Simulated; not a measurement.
## ESR parameters of VF3

What g values does VF3 have, along which axes, and how far do they hang on the level of theory?

Method: DFT, PBE+U, plane-wave PAW, PAW set soft_2, collinear spin, scalar-relativistic.

### 1. The structure

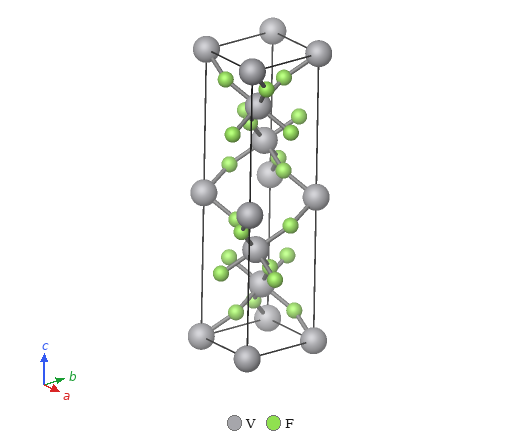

Start, viewed slightly off an axis; vanadium grey, fluorine green. This picture shows the conventional cell, with its axes. Bonds to atoms that aren't drawn are left out. Some periodic images of atoms are drawn too.

The structure is an entry of the Crystallography Open Database.

The 2 V moments of the cell that is run start parallel. In a paramagnet exchange averages the ions' tensors into one line, which the cell's tensor stands for; it tells nothing where the spins pair up instead.

### 2. Parallel moments first

Parallel moments are the state that a strong field would give, and the simplest one in which the ions' g tensors add up.

The input, input.yaml:

```yaml
crystal:
  lattice:
    - [2.584, 1.4918730956, 4.4793333333]
    - [-2.584, 1.4918730956, 4.4793333333]
    - [0.0, -2.9837461912, 4.4793333333]
  atoms:
    - { symbol: V, position: [0.0, 0.0, 0.0], spin: 2.0 }
    - { symbol: V, position: [0.5, 0.5, 0.5], spin: 2.0 }
    - { symbol: F, position: [0.6501, 0.25, 0.8499] }
    - { symbol: F, position: [0.25, 0.8499, 0.6501] }
    - { symbol: F, position: [0.8499, 0.6501, 0.25] }
    - { symbol: F, position: [0.3499, 0.75, 0.1501] }
    - { symbol: F, position: [0.75, 0.1501, 0.3499] }
    - { symbol: F, position: [0.1501, 0.3499, 0.75] }
magnetization:
  spin_polarized: true
kpoints:
  mp_grid: { grid: [4, 4, 4] }
scf:
  lower_state_search: "off"
  occupations: { method: fermi_dirac, width: 0.01 }
hamiltonian:
  xc: pbe
  hubbard: [{ species: V, l: d, u_eff: 3 }]
output:
  efg: { contact_densities: true, quadrupole_moments_barn: { V: -0.052 } }
  forces: true
  eigenstates:
    nscf_kmesh: { grid: [4, 4, 4] }
    top_band: c45
    magnetocrystalline_anisotropy:
      directions:
# [... lines on directions and stored grids left out ...]
```

Started as:

```bash
$ dft run input.yaml --threads 2 --pin off --max-ram 5120MiB --backend cpu --events-out ev --progress --plain --runs-dir out
```

Numbers of over 12 decimals in the logs are rounded to 6 here.

What it wrote:

```text
[...]
Engine: dft, aarch64-unknown-linux-gnu
Pseudopotentials: kind: paw
Pseudopotential: V, paw, valence charge 13, recommended cutoff 420 eV (normal), V.paw
Pseudopotential: F, paw, valence charge 7, recommended cutoff 420 eV (normal), F.paw
Functional definition: PBE
  parameter kappa = 0.804
  parameter beta = 0.066725
  exchange = pbe_x(kappa = kappa, mu = beta*pi^2/3)
  correlation = pbe_c(beta = beta)
Crystal: 8 atoms, lattice volume = 103.607 Å³
Basis set: ecut = 420 eV, 2001 PW (Γ), exchange–correlation on 72×72×72 points (8 copies of the dense FFT grid, shifted against one another)
Bands: 44, of which v1, the nominal top of the filled ones, is band 34 counted from 1 (33 counted from 0)
Symmetry: 12 space group operations
Space group: R-3c (ITA 167), of the structure as read, at distance tolerance 4.7e-5 Å
[...]
atom   8  F     -0.25248520     0.00000000    -0.00000000
  max |Σ_I F_I| component: 1.11e-16 eV/Å
--- PAW observables at the nuclei: V_zz in 10²¹ V/m², potentials from the cell's mean, atoms counted from 1 ---
  atom   1  V  V_zz =    +8.941740   η = 0.0000   by run symmetry: allowed   C_q = -11.2429 MHz
            electrostatic potential = -2684.765979 V   contact ρ = 66000.003540 e/Å³   contact ρ_s (e/Å³): all electrons -1.895020, valence +1.353070
  atom   2  V  V_zz =    +8.941740   η = 0.0000   by run symmetry: allowed   C_q = -11.2429 MHz
            electrostatic potential = -2684.765979 V   contact ρ = 66000.003540 e/Å³   contact ρ_s (e/Å³): all electrons -1.895020, valence +1.353070
[...]
--- Band table (eV; the first three rows and the last of 26) ---
[...]
Occupation matrices written to <dir>
Error: eigenstates: no magnetocrystalline anisotropy is made: a magnetisation across the run's, or on a Hubbard shell a current within its spins, of those that the spin–orbit coupling raises, lowers the energy: the state is no minimum against it. The table stands
[key lines of the parts left out:]
SCF converged after 16 iterations
Magnetization: 4.0000 μB (36.0000 up, 32.0000 down)
Free energy (F): -10678.108292 eV
Fermi energy:    5.253626 eV
```

Elapsed: 2 min, on 2 threads of Arm Neoverse N1, shared host; peak memory 0.51 GiB.

The cell carries 4.00 μB, but the spin-orbit pass declined: the parallel state is no minimum against a turn of the moments, as in an antiferromagnet. The run is repeated with a compensated pattern of the same cell; there g counts the ions' own orbital moments, each along its spin, and leaves out the ligands' share.

### 3. Spin density and spin-orbit coupling

One collinear run gives the spin density, also at the nuclei; a second pass then couples the two spin channels by spin-orbit coupling for several directions of the moment, which gives orbital moments and direction energies. U = 3 eV on V is meant to offset the tendency of semilocal functionals to spread the spin.

Edit input.yaml of step 2 so:

```diff
@@ -7,3 +7,3 @@
     - { symbol: V, position: [0.0, 0.0, 0.0], spin: 2.0 }
-    - { symbol: V, position: [0.5, 0.5, 0.5], spin: 2.0 }
+    - { symbol: V, position: [0.5, 0.5, 0.5], spin: -2.0 }
     - { symbol: F, position: [0.6501, 0.25, 0.8499] }
```

What it wrote:

```text
[...]
Crystal: 8 atoms, lattice volume = 103.607 Å³
Basis set: ecut = 420 eV, 2001 PW (Γ), exchange–correlation on 72×72×72 points (8 copies of the dense FFT grid, shifted against one another)
Bands: 44, of which v1, the nominal top of the filled ones, is band 34 counted from 1 (33 counted from 0)
Symmetry: 6 space group operations
[...]
k-points: 14 of 64
[...]
Starting moments: Σ|m| = 4 μB on 2 of 8 sites
Starting magnetic order: altermagnet, g-wave, bulk spin-momentum locking; spin-degenerate planes through Γ normal to [0 1 -1], [1 -1 0], [1 0 -1] of the run's lattice
[...]
SCF iter   1: F=—  HF=-10683.899278 eV  |F-HF|=—  |Δ(HF+E_count)|=         —  Δρ=1.30e-1 (↑1.30e-1 ↓1.30e-1)  dr2=7.35e1  dr2_m=6.91e-1  M=-0.000 μB ∫|m|=5.025 μB  β_m=1.00  ethr=3.10e-3  ⟨swp⟩=6.4  Hψ=4374  notcnv=0  defer=19
[...]
SCF iter  16: F=-10678.113665 eV  HF=-10678.113665 eV  |F-HF|=8.75e-9  |Δ(HF+E_count)|=   2.49e-7  Δρ=3.52e-6 (↑3.51e-6 ↓3.52e-6)  dr2=1.68e-8  dr2_m=3.82e-9  M=0.000 μB ∫|m|=3.980 μB  ethr=1.47e-10  ⟨swp⟩=11.0  Hψ=4406  notcnv=0
SCF 1 converged in 16 iterations: F = -10678.113665 eV  dr2 = 1.68e-8
[...]
NSCF: frozen V_eff on 14 k-points
Magnetocrystalline anisotropy: 0 of 14 k-points coupled
Magnetocrystalline anisotropy: 14 of 14 k-points coupled
WARN: output.eigenstates.magnetocrystalline_anisotropy: its error can be most of it. The directions' energies differ by 2.06e-3 eV, and taking the induced magnetisation to first order in the spin–orbit coupling leaves an estimated error of 9.02e-2 eV. Compare self-consistent runs with magnetization.spin_orbit
SCF converged after 16 iterations
Magnetization: 0.0000 μB (34.0000 up, 34.0000 down)
Absolute magnetization: 3.9775 μB (∫|ρ↑−ρ↓|, with the PAW one-centre terms)
[...]
Per-site moments (μB) at R_I (Å): [(1.511428, 0.798404), (-1.511428, 0.798404), (-8.707006322217707e-11, 0.798404), (-8.707000657172021e-11, 0.798404), (-8.707014758655274e-11, 0.798404), (-8.707011695260035e-11, 0.798404), (-8.70701803638823e-11, 0.798404), (-8.707010927334671e-11, 0.798404)]
Free energy (F): -10678.113665 eV
[...]
Internal energy: -10678.113665 eV  (E = F + TS)
E sigma→0 (E₀):  -10678.113665 eV
Fermi energy:    5.195891 eV
[...]
--- Forces (eV/Å), atoms counted from 1 ---
  atom   1  V      0.00000000     0.00000000     0.00000000
  atom   2  V      0.00000000     0.00000000    -0.00000000
  atom   3  F     -0.11066962    -0.19168558     0.00000005
  atom   4  F     -0.11066977     0.19168550     0.00000005
  atom   5  F      0.22133940     0.00000008     0.00000005
  atom   6  F      0.11066962     0.19168558    -0.00000005
  atom   7  F      0.11066977    -0.19168550    -0.00000005
  atom   8  F     -0.22133940    -0.00000008    -0.00000005
  max |Σ_I F_I| component: 6.71e-17 eV/Å
[...]
atom   1  V  V_zz =    +8.844269   η = 0.0000   by run symmetry: allowed   C_q = -11.1204 MHz
[...]
atom   2  V  V_zz =    +8.844268   η = 0.0000   by run symmetry: allowed   C_q = -11.1204 MHz
[...]
atom   5  F  V_zz =   +10.644412   η = 0.1175   by run symmetry: allowed
[...]
atom   6  F  V_zz =   +10.644412   η = 0.1175   by run symmetry: allowed
[...]
atom   7  F  V_zz =   +10.644412   η = 0.1175   by run symmetry: allowed
[...]
atom   8  F  V_zz =   +10.644412   η = 0.1175   by run symmetry: allowed
[...]
--- Band table (eV; the first three rows and the last of 28) ---
[...]
Occupation matrices written to <dir>
```

Run time: 2 min. Hardware: 2 threads; peak memory 0.5 GiB.

The moments cancel in the cell; S = 1 on each ion. V (atom 1) has 6 F at 1.94 Å round it and 1.51 μB in its sphere.

The spin-orbit pass by direction; the orbital moments are those of the ions, each taken along its own spin and added:

| direction | energy (meV) | orbital moment (μB) | on atom 2 (μB) |
| --- | --- | --- | --- |
| [1 0 0] | 0.0000 | -0.1729 | -0.0865 |
| [0 1 0] | 0.0000 | -0.1729 | -0.0865 |
| [0 0 1] | -2.0574 | -0.0773 | -0.0386 |
| [1 1 0] | 0.0000 | -0.1729 | -0.0865 |
| [1 0 1] | -1.6179 | -0.1258 | -0.0629 |
| [0 1 1] | -1.6180 | -0.1258 | -0.0629 |
| [1 1 1] | -1.2077 | -0.1416 | -0.0708 |

With g(n) = 2.0023 + L(n)/S, L and S summed over the cell's ions (S = 2), fitted to a symmetric tensor and averaged over the point group, the principal values are:

| g | axis x | axis y | axis z |
| --- | --- | --- | --- |
| 1.9158 | 1.00 | 0.00 | 0.00 |
| 1.9159 | 0.00 | 1.00 | 0.00 |
| 1.9637 | 0.00 | 0.00 | 1.00 |

The direction energies differ by no more than the pass's own estimate of its error, or it warns of them, so no D is read from them.

Isotropic hyperfine couplings from the spin density at the nuclei:

| atom | nucleus | atoms with this value | A_iso (MHz) |
| --- | --- | --- | --- |
| 1 | ⁵¹V | 2 | -167.5 |

The ion's own value rests on core polarisation and comes out too small in this program at this level.

### 4. Levels and settings side by side

No level is known beforehand to be right for these quantities, so the functional, U and numerical settings are varied. All functionals run on PAW datasets made for PBE. Also left out: PBE, antiparallel, where the gap closes (under 0.06 eV), so that a single-ion reading fails.

Times are on 2 threads of Arm Neoverse N1, shared host.

| run | mesh | time | moment (μB) | g₁ | g₂ | g₃ | A_iso ⁵¹V (MHz) |
| --- | --- | --- | --- | --- | --- | --- | --- |
| PBE+U V 3 eV | 4×4×4 | 2 min | 2.00 | - | - | - | -165.1 |
| PBE+U V 3 eV, antiparallel | 4×4×4 | 2 min | 1.51 (sphere) | 1.9158 | 1.9159 | 1.9637 | -167.5 |
| PBE+U V 2 eV, antiparallel | 4×4×4 | 2 min | 1.50 (sphere) | 1.9296 | 1.9296 | 1.9643 | -167.2 |
| PBE+U V 3 eV, finer mesh, antiparallel | 6×6×6 | 2.8 min | 1.51 (sphere) | 1.9158 | 1.9158 | 1.9637 | -167.5 |
| PBEsol+U V 3 eV, antiparallel | 4×4×4 | 2 min | 1.51 (sphere) | 1.8888 | 1.8888 | 1.9610 | -162.5 |

### 5. What goes wrong with a bad setting

One setting is now spoilt on purpose, to see whether the program objects and how far the results move.

Edit input.yaml of step 3 so:

```diff
@@ -24,2 +24,3 @@
   hubbard: [{ species: V, l: d, u_eff: 3 }]
+  pseudopotentials: { kind: nc }
 output:
```

What it wrote:

```text
Error: 2 input errors — fix all and re-run
```

The job ended after 0.03 s (2 threads; peak memory 0.032 GiB).

The program refused the input. The fault: these files carry no all-electron waves for contact densities or the pass. The fix: use PAW datasets.

### 6. What came out

```json
{
 "spin": "S = 1 on V (as for V³⁺ d²), 6 F at 1.94 Å",
 "g": "⊥ 1.9159, ∥ 1.9637",
 "A_iso on V, atom 1": "-167.5 MHz (⁵¹V)"
}
```

What this shows: As a paramagnet of local spins, VF3 has S = 1 on each ion and g = ⊥ 1.9159, ∥ 1.9637 (PBE+U V 3 eV); the run puts the contact coupling on V at -167 MHz. The shift is negative: in a shell less than half full the orbital moment opposes the spin. The mean g shift is -0.061 at U = 2 eV and -0.071 at U = 3 eV. The run with finer mesh moves g by less than 0.0001. Over the levels the principal g values move by up to 0.0408. The ion's coupling is -165 MHz with parallel and -167 MHz with antiparallel moments. The difference is the field sent by the neighbours, and the disordered paramagnet lies between. Orbital moments are counted in the atomic spheres alone. The contact coupling of a d ion comes from core polarisation, which the runs underestimate, at times by more than half, by the functional and perhaps by the program's treatment of the core; the orbital part of the hyperfine coupling isn't included. This ion's orbital ground state is degenerate or nearly so in a regular site, where one determinant with spin-orbit coupling in second variation is unsure and g hangs on the level.

[Logs are printed without paths, hosts, clocks, repeated set-up lines and the standing remarks that a program may print on its own settings, such as how far it seeks lower states.]

[Hosts, paths, dates, database ids (printed as entryN), source tags and the programs' standing remarks are cut or masked in the printed files.]

[A later check with an all-electron program, on Mn²⁺ in one crystal, gave about the same coupling, so for Mn the shortfall against experiment is probably not the program's treatment of the core; other ions were not checked so.]
